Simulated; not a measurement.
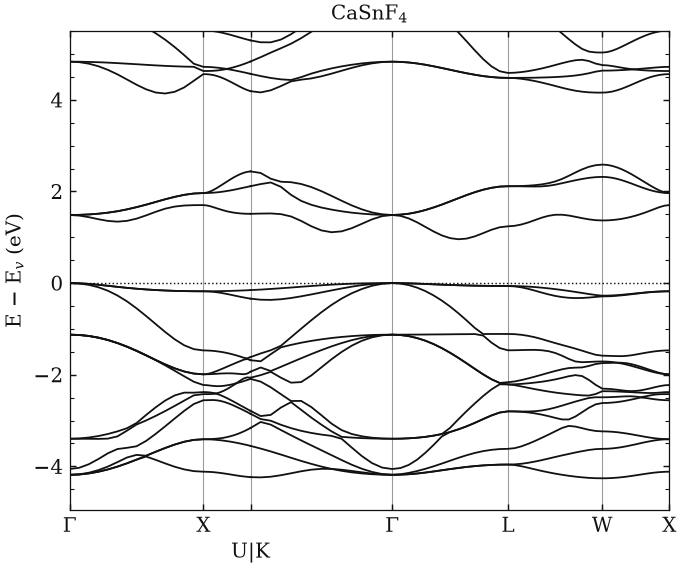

Band structure. Energies are counted from the top of the valence band.

Which Bravais lattice do the labels of the path belong to?

Answer. A face-centred cubic lattice: the path Γ–X–U|K–Γ–L–W–X runs through the special points of its Brillouin zone.

The material is CaSnF4, space group F-43m, 6 atoms in the cell.

Computed with an electronic-structure code: DFT PBE, scalar-relativistic, plane waves, PAW, no spin polarisation, 8×8×8 k mesh, 420 eV cutoff, Gaussian smearing of 0.02 eV.

Read off the fundamental gap and say whether it is direct.

Answer. The material is gapped. The gap along this path is 0.96 eV, from the valence-band top at Γ to the conduction-band bottom between Γ and L; the smallest direct gap, between Γ and L, is only slightly larger at 1.00 eV.

How many bands meet at the valence-band top?

Answer. Three bands meet at the valence-band top at Γ: it is triply degenerate (spin aside).

How much do the top valence band and the lowest conduction band disperse along the path?

Answer. The top valence band spans 0.3 eV and the lowest conduction band 0.7 eV.

The structure is an invented one, so it need not be a known or stable phase.

Timing: the PBE single point behind this (6 atoms in its input) needed 68 s on one thread of Arm Neoverse V1, with a peak memory of 0.44 GiB. Command: `dft run input.yaml --threads 1 --pin off --max-ram 2048MiB --backend cpu --events-out ev --progress --plain --runs-dir out`. The host was shared with other jobs. The program was a development build.
